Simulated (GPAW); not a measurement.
# Momentum dependence of losses in InP

InP in the cubic space group F4̄3m; a = 5.861 Å. GPAW computed the loss function with PBE in the random-phase approximation, with local fields, on 14 × 14 × 14 k-points and with Lorentzian lines of 0.40 eV full width. Each curve belongs to one momentum that the fast electron hands over, and is widened by a Gaussian of 0.8 eV, much as a spectrometer would do.

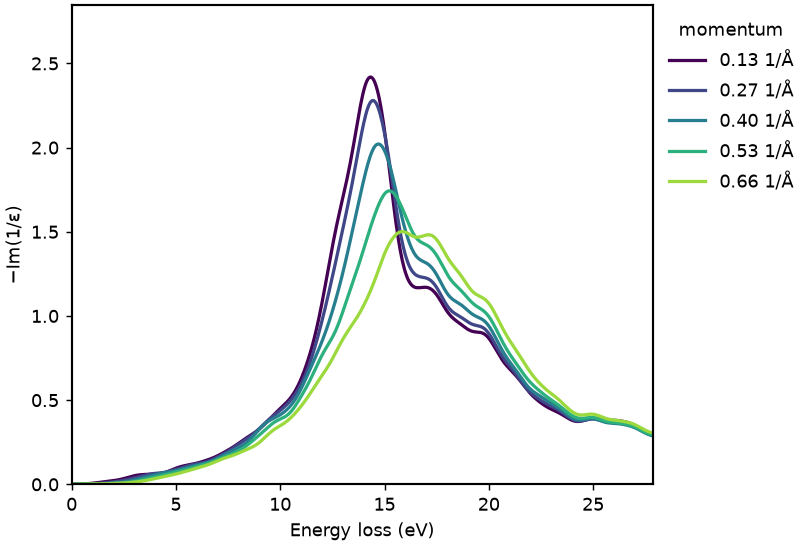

```
momentum (1/Å)  highest point (eV)  its height
          0.13                14.4        2.42
          0.27                14.5        2.28
          0.40                14.7        2.02
          0.53                15.2        1.74
          0.66                15.9        1.50
```

The highest point moves up with momentum, from 14.4 to 15.9 eV. Its height falls with each step. The momentum points along a body diagonal of the cube.

Measured cost of this study's runs, whether or not they are used above (GPAW, PBE, InP, 2 atoms, cutoff 500 eV), all on 1 thread of Arm Neoverse V1, shared host:

| run | k-mesh | local-field cutoff | wall time |
| --- | --- | --- | --- |
| SCF | 8×8×8 | – | 12 s |
| states at fixed density | 14×14×14 | – | 3.8 min |
| loss spectrum | 14×14×14 | 60 eV | 5.4 min |

Each time is that of one step. Some steps read the files of earlier runs, which need not all be listed here.
